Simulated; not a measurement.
# Neighbours in Cs₂NaScF₆, shell by shell

Cs₂NaScF₆, cubic, space group Fm3̄m (No. 225), a = 8.797 Å. The picture shows the structure after relaxing cell and atoms with PBEsol.

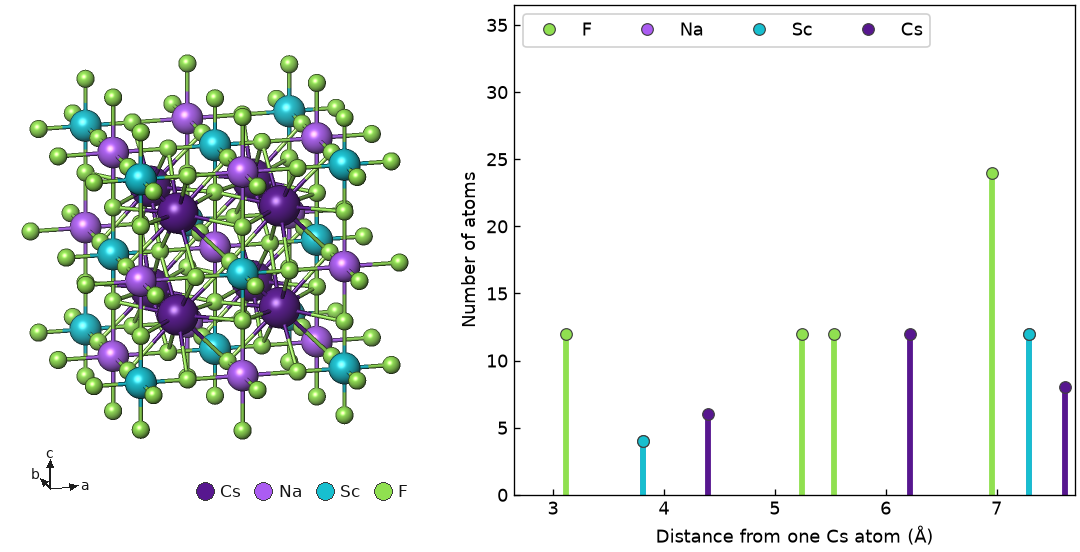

Counting outward from one Cs, the atoms come in shells: 12 F at 3.11 Å, 4 Na at 3.81 Å, 4 Sc at 3.81 Å and 6 Cs at 4.40 Å. These are the distances at which a pair distribution function of the crystal peaks. The nearest other Cs atoms lie 4.40 Å away, 1.41 times as far as the first shell.

| distance (Å) | element | atoms |
| --- | --- | --- |
| 3.115 | F | 12 |
| 3.809 | Na | 4 |
| 3.809 | Sc | 4 |
| 4.398 | Cs | 6 |
| 5.245 | F | 12 |
| 5.530 | F | 12 |
| 6.220 | Cs | 12 |
| 6.956 | F | 24 |
| 7.294 | Na | 12 |
| 7.294 | Sc | 12 |
| 7.618 | Cs | 8 |

Whether Cs₂NaScF₆ takes this structure at room conditions isn't tested here.

Cost of the run (cell relaxation, PBEsol, Cs2NaScF6, 10 atoms, k-mesh 6×6×6, cutoff 420 eV): 7.8 s of wall time on 8 threads of Intel Xeon Platinum 8375C at 2.90GHz (Ice Lake), shared host.
